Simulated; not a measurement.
**AlN (triplet): one geometry, many settings at distance Al1–N2 = 2.917 Å**

What do other methods and options give for AlN (triplet) at this geometry, and how long do they take?

The runs use an electronic-structure code, Gaussian basis; the settings change from run to run.

19 further runs of the same task are left out: 2 for a known fault of the program, 11 that didn't finish, 6 set aside as unsound or not needed.

## 1. What is computed

The geometry derives from a PBE0/def2-TZVP stationary point (not a proven minimum). One bond is set to the value named and the two fragments are kept rigid.

2 atoms, charge 0, spin multiplicity 3.

Atoms are counted from 1 here; the program's logs count them from 0.

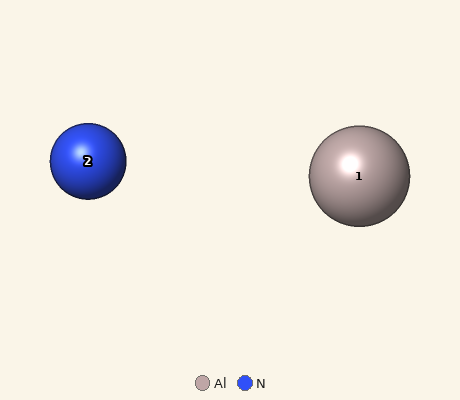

The structure; aluminium light grey, nitrogen blue; atoms are numbered from 1 in the order of the file.

## 2. BCCD(T) on ROHF/def2-SVPD

File in.yaml:

```yaml
crystal:
  periodic: [false, false, false]
  atoms:
    - {symbol: Al, position_ang: [0.000000, 0.000000, 0.000000]}
    - {symbol: N, position_ang: [0.000000, 0.000000, 2.917000]}
basis:
  gaussian: {orbitals: def2-SVPD, point_charges: [{charge: -1.00, position_ang: [4.154, -0.820, -0.011]}]}
magnetization: {spin_polarized: false, initial_magnetization: 2}
correlation: {method: bccd_t, electrons: outside_noble_gas}
```

Launch:

```sh
$ dft run in.yaml --threads 1 --pin off --events-out ev --progress --plain --max-ram 2393MiB
```

Log, cut to the lines that bear on the results:

```text
Functional definition: HF
  name "HF"
  cite "Fock, Z. Phys. 61, 126 (1930) doi:10.1007/BF01340294"
  parent pbe
[...]
406 factors; integrals over basis functions are off by at most 7.0e-4 eV
[...]
mean field -8057.17714863 eV, -296.0957988614 hartree, gradient 9.0e-6 eV, S^2 2.000000; 16 other end points of the search recorded, 0 dependent functions left out
[...]
determinant -8057.17714863 eV, -296.0957988614 hartree, with singles and doubles -8062.58874704 eV, -296.2946714347 hartree
determinant -8056.21691671 eV, -296.0605109890 hartree, with singles and doubles -8061.60791562 eV, -296.2586265448 hartree
determinant -8056.13315721 eV, -296.0574328843 hartree, with singles and doubles -8061.40791773 eV, -296.2512767582 hartree
determinant -8054.24623643 eV, -295.9880898248 hartree, with singles and doubles -8058.96236696 eV, -296.1614044249 hartree
determinant -8054.24090333 eV, -295.9878938367 hartree, with singles and doubles -8058.94168729 eV, -296.1606444612 hartree
determinant -8053.96425641 eV, -295.9777272501 hartree, with singles and doubles -8058.68268395 eV, -296.1511262639 hartree
determinant -8053.83240176 eV, -295.9728816811 hartree, with singles and doubles -8058.57952918 eV, -296.1473353961 hartree
determinant -8056.57087741 eV, -296.0735188049 hartree, with singles and doubles -8062.60820409 eV, -296.2953864682 hartree
determinant -8056.57087741 eV, -296.0735188049 hartree, with singles and doubles -8062.60871470 eV, -296.2954052327 hartree
determinant -8057.17714863 eV, -296.0957988614 hartree, with singles and doubles -8062.60711693 eV, -296.2953465157 hartree
unrestricted determinant -8058.33372652 eV, -296.1383023149 hartree, S^2 2.7890
6 core orbitals not correlated: weight in the atoms' cores, before any rotation towards them, 1.000 or more for the frozen orbitals, at most 0.000 for the correlated occupied ones
reference -8057.17714863 eV, -296.0957988614 hartree; 5, 3 occupied and 33, 35 virtual orbitals, 406 factors
second order -4.24150784 eV of doubles, -0.12061203 eV of singles
cycle   1  -5.45245369 eV  change   -2.2e-2 eV  update   5.0e-2
[...]
cycle  18  -5.47040257 eV  change    2.9e-6 eV  update   3.8e-6
perturbative correction -0.17575362 eV, -0.0064588262 hartree
Total energy: -8062.82330482 eV, -296.3032912741 hartree
```

Wall time 7 s (1 thread of Arm Neoverse V1, shared host).

From the report: correlation -5.6462 eV; largest double amplitude 0.11.

## 3. BCCD on UHF/def2-SVPD

File in.yaml:

```yaml
crystal:
  periodic: [false, false, false]
  atoms:
    - {symbol: Al, position_ang: [0.000000, 0.000000, 0.000000]}
    - {symbol: N, position_ang: [0.000000, 0.000000, 2.917000]}
basis:
  gaussian: {orbitals: def2-SVPD}
magnetization: {spin_polarized: true, initial_magnetization: 2}
correlation: {method: bccd, electrons: outside_noble_gas}
```

The command is unchanged.

Log, cut to the lines that bear on the results:

```text
Functional definition: HF
  name "HF"
  cite "Fock, Z. Phys. 61, 126 (1930) doi:10.1007/BF01340294"
  parent pbe
[...]
406 factors; integrals over basis functions are off by at most 7.0e-4 eV
[...]
mean field -8058.00510853 eV, -296.1262258264 hartree, gradient 1.2e-6 eV, S^2 3.024455; 17 other end points of the search recorded, 0 dependent functions left out
determinant -8058.00510853 eV, -296.1262258264 hartree, with singles and doubles -8061.87420626 eV, -296.2684125454 hartree
determinant -8057.99931789 eV, -296.1260130242 hartree, with singles and doubles -8062.23230449 eV, -296.2815724125 hartree
determinant -8056.74417710 eV, -296.0798874510 hartree, with singles and doubles -8061.88115532 eV, -296.2686679185 hartree
determinant -8056.40626919 eV, -296.0674695645 hartree, with singles and doubles -8060.77770399 eV, -296.2281168302 hartree
[...]
determinant -8054.63847164 eV, -296.0025042026 hartree, with singles and doubles -8058.41191782 eV, -296.1411757921 hartree
determinant -8058.00510853 eV, -296.1262258264 hartree, with singles and doubles -8061.90966031 eV, -296.2697154576 hartree
determinant -8057.99931789 eV, -296.1260130242 hartree, with singles and doubles -8062.28930591 eV, -296.2836671762 hartree
determinant -8056.74417710 eV, -296.0798874510 hartree, with singles and doubles -8062.04229305 eV, -296.2745896209 hartree
6 core orbitals not correlated: weight in the atoms' cores, before any rotation towards them, 1.000 or more for the frozen orbitals, at most 0.000 for the correlated occupied ones
reference -8057.99931789 eV, -296.1260130242 hartree; 5, 3 occupied and 33, 35 virtual orbitals, 406 factors
second order -3.18571239 eV of doubles, -0.00000000 eV of singles
cycle   1  -4.31186302 eV  change   -2.2e-2 eV  update   4.1e-2
[...]
cycle  15  -4.27669820 eV  change    4.0e-6 eV  update   8.4e-6
Total energy: -8062.27601609 eV, -296.2831787844 hartree
```

Wall time 9 s (1 thread of Arm Neoverse V1, shared host).

From the report: ⟨S²⟩ of the determinant 2.814 (pure triplet: 2.00); correlation -4.2767 eV; largest double amplitude 0.11. The determinant is far from a pure spin state, so its energy mixes those of several spin states (harmless only where they are near-degenerate, as at dissociation).

## 4. BCCD(T) on ROHF/STO-3G

File in.yaml:

```yaml
crystal:
  periodic: [false, false, false]
  atoms:
    - {symbol: Al, position_ang: [0.000000, 0.000000, 0.000000]}
    - {symbol: N, position_ang: [0.000000, 0.000000, 2.917000]}
basis:
  gaussian: {orbitals: STO-3G}
magnetization: {spin_polarized: false, initial_magnetization: 2}
correlation: {method: bccd_t, electrons: valence}
accuracy: high
```

The command is unchanged.

Log, cut to the lines that bear on the results:

```text
Functional definition: HF
  name "HF"
  cite "Fock, Z. Phys. 61, 126 (1930) doi:10.1007/BF01340294"
  parent pbe
[...]
214 factors; integrals over basis functions are off by at most 1.1e-8 eV
[...]
mean field -7959.85171755 eV, -292.5191552386 hartree, gradient 3.1e-8 eV, S^2 2.000000; 19 other end points of the search recorded, 0 dependent functions left out
[...]
determinant -7959.85171755 eV, -292.5191552386 hartree, with singles and doubles -7962.36272386 eV, -292.6114330185 hartree
determinant -7958.48399887 eV, -292.4688925044 hartree, with singles and doubles -7959.68893815 eV, -292.5131732059 hartree
determinant -7957.03499965 eV, -292.4156427652 hartree, with singles and doubles -7958.55197558 eV, -292.4713906025 hartree
determinant -7957.02100105 eV, -292.4151283261 hartree, with singles and doubles -7958.43387505 eV, -292.4670504880 hartree
[...]
determinant -7959.15503551 eV, -292.4935526458 hartree, with singles and doubles -7962.77145710 eV, -292.6264536882 hartree
determinant -7959.15503551 eV, -292.4935526458 hartree, with singles and doubles -7962.74234007 eV, -292.6253836570 hartree
unrestricted determinant -7961.77936012 eV, -292.5899947966 hartree, S^2 2.8301
6 core orbitals not correlated: weight in the atoms' cores, before any rotation towards them, 1.000 or more for the frozen orbitals, at most 0.000 for the correlated occupied ones
reference -7959.85171755 eV, -292.5191552386 hartree; 5, 3 occupied and 3, 5 virtual orbitals, 214 factors
second order -1.35097047 eV of doubles, -0.05038338 eV of singles
cycle   1  -3.08796505 eV  change   -2.1e-1 eV  update   6.7e-2
[...]
cycle  41  -2.88519645 eV  change   6.6e-11 eV  update  5.3e-10
perturbative correction -0.00276827 eV, -0.0001017321 hartree
WARN: these amplitudes may be one of several solutions (largest doubles amplitude 0.26, level shift 2.71 eV)
Total energy: -7962.73968226 eV, -292.6252859844 hartree
```

Run time: 1.2 s. Hardware: 1 thread of Arm Neoverse V1, shared host.

From the report: correlation -2.8880 eV; largest double amplitude 0.26. The report flags that the cluster equations may have other roots.

## 5. CCSD on ROHF/def2-SVP

File in.yaml:

```yaml
crystal:
  periodic: [false, false, false]
  atoms:
    - {symbol: Al, position_ang: [0.000000, 0.000000, 0.000000]}
    - {symbol: N, position_ang: [0.000000, 0.000000, 2.917000]}
basis:
  gaussian: {orbitals: def2-SVP}
magnetization: {spin_polarized: false, initial_magnetization: 2}
correlation: {method: ccsd, electrons: valence}
```

Same command.

Log, cut to the lines that bear on the results:

```text
Functional definition: HF
  name "HF"
  cite "Fock, Z. Phys. 61, 126 (1930) doi:10.1007/BF01340294"
  parent pbe
[...]
298 factors; integrals over basis functions are off by at most 7.3e-4 eV
[...]
mean field -8056.49133850 eV, -296.0705958040 hartree, gradient 1.7e-6 eV, S^2 2.000000; 18 other end points of the search recorded, 0 dependent functions left out
[...]
determinant -8056.49133850 eV, -296.0705958040 hartree, with singles and doubles -8061.71582357 eV, -296.2625920891 hartree
determinant -8055.34848815 eV, -296.0285968282 hartree, with singles and doubles -8060.65456439 eV, -296.2235915333 hartree
determinant -8053.98589296 eV, -295.9785223786 hartree, with singles and doubles -8058.31806359 eV, -296.1377267128 hartree
determinant -8053.90818051 eV, -295.9756664986 hartree, with singles and doubles -8058.28071165 eV, -296.1363540542 hartree
[...]
determinant -8053.23534187 eV, -295.9509401348 hartree, with singles and doubles -8057.59144385 eV, -296.1110239298 hartree
determinant -8055.93271020 eV, -296.0500665926 hartree, with singles and doubles -8061.73119986 eV, -296.2631571573 hartree
determinant -8055.93271020 eV, -296.0500665926 hartree, with singles and doubles -8061.73085791 eV, -296.2631445908 hartree
determinant -8056.49133850 eV, -296.0705958040 hartree, with singles and doubles -8061.73056077 eV, -296.2631336709 hartree
unrestricted determinant -8057.93386345 eV, -296.1236076179 hartree, S^2 3.0112
6 core orbitals not correlated: weight in the atoms' cores, before any rotation towards them, 1.000 or more for the frozen orbitals, at most 0.000 for the correlated occupied ones
reference -8056.49133850 eV, -296.0705958040 hartree; 5, 3 occupied and 21, 23 virtual orbitals, 298 factors
second order -3.95910102 eV of doubles, -0.11278695 eV of singles
cycle   1  -5.23921963 eV  change    2.6e-6 eV  update   2.2e-6
Total energy: -8061.73055813 eV, -296.2631335741 hartree
```

It took 3.9 s on 1 thread of Arm Neoverse V1, shared host.

From the report: correlation -5.2392 eV; T1 0.096; largest double amplitude 0.21.

## 6. CCSDT on UHF/6-31G

File in.yaml:

```yaml
crystal:
  periodic: [false, false, false]
  atoms:
    - {symbol: Al, position_ang: [0.000000, 0.000000, 0.000000]}
    - {symbol: N, position_ang: [0.000000, 0.000000, 2.917000]}
basis:
  gaussian: {orbitals: 6-31G}
magnetization: {spin_polarized: true, initial_magnetization: 2}
correlation: {method: ccsdt, electrons: valence}
scf: {lower_state_search: full}
```

Same command.

Log, cut to the lines that bear on the results:

```text
Functional definition: HF
  name "HF"
  cite "Fock, Z. Phys. 61, 126 (1930) doi:10.1007/BF01340294"
  parent pbe
[...]
448 factors; integrals over basis functions are off by at most 3.3e-8 eV
[...]
mean field -8061.01059600 eV, -296.2366754539 hartree, gradient 4.5e-8 eV, S^2 2.993914; 24 other end points of the search recorded, 0 dependent functions left out
determinant -8061.01059600 eV, -296.2366754539 hartree, with singles and doubles -8062.84882264 eV, -296.3042290366 hartree
determinant -8060.95204253 eV, -296.2345236533 hartree, with singles and doubles -8063.10241573 eV, -296.3135484111 hartree
determinant -8059.42340933 eV, -296.1783474194 hartree, with singles and doubles -8062.88462936 eV, -296.3055449094 hartree
determinant -8059.09489751 eV, -296.1662748327 hartree, with singles and doubles -8061.83127988 eV, -296.2668350300 hartree
[...]
determinant -8058.34728022 eV, -296.1388004041 hartree, with singles and doubles -8060.01750427 eV, -296.2001800058 hartree
determinant -8061.01059600 eV, -296.2366754539 hartree, with singles and doubles -8062.85957049 eV, -296.3046240130 hartree
determinant -8060.95204253 eV, -296.2345236533 hartree, with singles and doubles -8063.16822591 eV, -296.3159668903 hartree
determinant -8059.42340933 eV, -296.1783474194 hartree, with singles and doubles -8063.07565033 eV, -296.3125648008 hartree
6 core orbitals not correlated: weight in the atoms' cores, before any rotation towards them, 1.000 or more for the frozen orbitals, at most 0.000 for the correlated occupied ones
reference -8060.95204253 eV, -296.2345236533 hartree; 5, 3 occupied and 11, 13 virtual orbitals, 448 factors
second order -1.38635453 eV of doubles, -0.00000000 eV of singles
cycle   1  -1.74513927 eV  change   -3.6e-1 eV  update   7.6e-2
[...]
cycle  34  -2.30226989 eV  change   -3.5e-7 eV  update   1.9e-7
Total energy: -8063.25431241 eV, -296.3191305111 hartree
```

It took 4.1 s on 1 thread of Arm Neoverse V1, shared host.

From the report: ⟨S²⟩ of the determinant 2.813 (pure triplet: 2.00); correlation -2.3023 eV; T1 0.085; largest double amplitude 0.24. The determinant is far from a pure spin state, so its energy mixes those of several spin states (harmless only where they are near-degenerate, as at dissociation).

[end of part 1 of 2]
